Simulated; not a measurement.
# Formation energy of In_Sr in SrO

In on a Sr site (In_Sr) in SrO (Fm3̄m), in a supercell of 54 atoms, by r²SCAN. Formation energies are given with chemical potentials of the pure elements. For Sr that is the Sr-rich limit. Other conditions shift all charge states alike, by an amount that depends on the compounds of In too. The solid line is the lowest formation energy, dotted lines continue each charge state, and the slope is the charge.

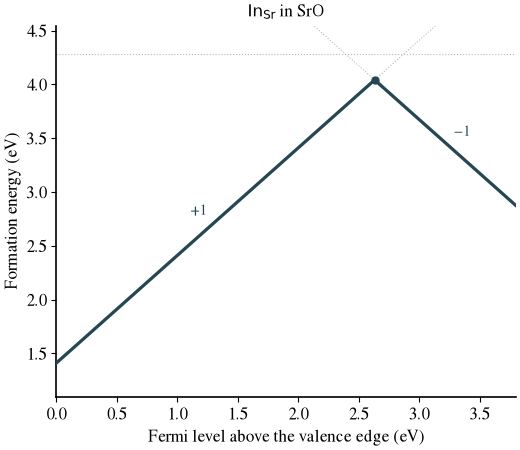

## Exercises

1. Which charge state is the lowest with the Fermi level 3.0 eV above the valence edge, and what does the defect cost there?
2. Where is the level ε(+1/−1)?
3. Does it act as a donor or an acceptor when the Fermi level is in the middle of the gap?

## Answers

1. −1, at 3.67 eV.
2. 2.63 eV above the valence edge, which is 1.17 eV below the conduction edge.
3. As a donor: it is positively charged.

Charge states from +1 to −1 were run. Charged states carry corrections for the periodic images and the potential's zero, of up to 0.13 eV. The gap is 3.80 eV in r²SCAN, as a rule still less than the measured one. In is taken from the pure element. If one of its compounds is more stable under these conditions, the defect costs more, by the same amount in every charge state.

Values given without a source come from calculations.

Wall times in the study that this comes from, which may hold more runs than are used here, all on 4 threads of Intel Xeon Platinum 8259CL at 2.50GHz (Skylake/Cascade Lake), shared host:

| run | level | formula | atoms | charge | k-mesh | cutoff | runs | wall time |
| --- | --- | --- | --- | --- | --- | --- | --- | --- |
| relaxation of atoms | r2SCAN | Sr26InO27 | 54 | -1 | 1×1×1 | 500 eV | 1 | 2.5 min |
| relaxation of atoms | r2SCAN, spin-polarised | Sr26InO27 | 54 | 0 | 1×1×1 | 500 eV | 1 | 13 min |
| relaxation of atoms | r2SCAN | Sr26InO27 | 54 | +1 | 1×1×1 | 500 eV | 1 | 2.2 min |
| SCF | r2SCAN | SrO | 54 | 0 | 1×1×1 | 500 eV | 1 | 20 s |
| SCF and bands | r2SCAN | SrO | 2 | 0 | 9×9×9 | 500 eV | 2 | 1.8 to 2 s each |
| SCF, from a saved state | r2SCAN | Sr26InO27 | 54 | -1 | 2×2×2 | 500 eV | 1 | 2.2 min |
| SCF, from a saved state | r2SCAN, spin-polarised | Sr26InO27 | 54 | 0 | 2×2×2 | 500 eV | 2 | 5.7 to 6.9 min each |
| SCF and fields at the nuclei, from a saved state | r2SCAN, spin-polarised | Sr26InO27 | 54 | 0 | 2×2×2 | 500 eV | 1 | 5.9 min |
| SCF, from a saved state | r2SCAN | Sr26InO27 | 54 | +1 | 2×2×2 | 500 eV | 1 | 2.3 min |
| SCF | r2SCAN | SrO | 54 | 0 | 2×2×2 | 500 eV | 1 | 41 s |
| place-levels (post-processing) | r2SCAN | Sr26InO27 | 54 | 0 | – | – | 1 | 0.58 s |

Each time is that of one step. Some steps read the files of earlier runs, which need not all be listed here.
